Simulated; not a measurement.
# Relaxation around Cr on the Al site in Al₂O₃

Cr on the Al site in Al₂O₃, a crystal with space group R3̄c: charge state −1, in a supercell of 80 atoms whose total spin moment was set to 4 μB. The atoms were relaxed with PBEsol.

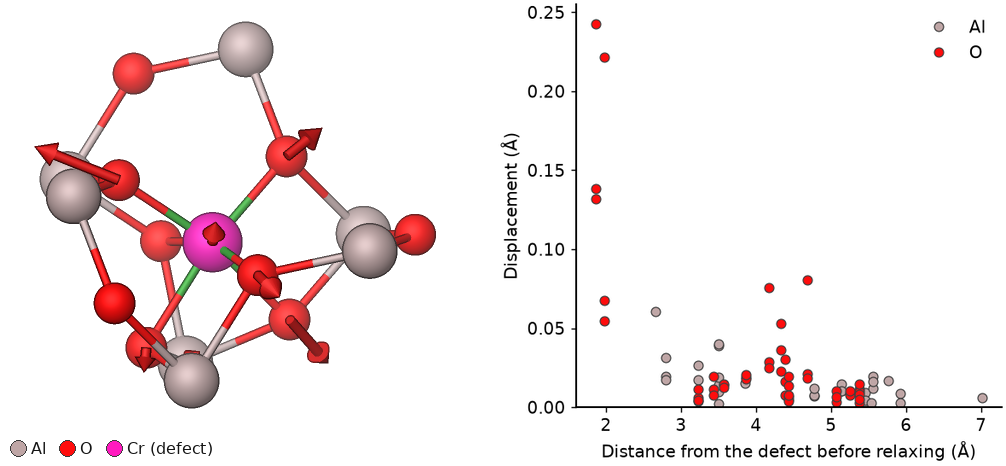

Left: the surroundings of the defect before relaxing, with arrows 6 times as long as the displacements. Right: how far each other atom moves.

The nearest neighbours of the Cr atom are six O. Their distance from it grows from 1.92 to 2.07 Å on average. The largest displacement of another atom is 0.24 Å; beyond 4.8 Å, half the shortest distance between a defect and its periodic image, no atom moves by more than 0.02 Å.

Cost of the run (relaxation of atoms, PBEsol, spin-polarised, Al31CrO48, 80 atoms, charge -1, k-mesh 1×1×1, cutoff 420 eV): 2.5 min of wall time on 4 threads of Arm Neoverse V2, shared host.
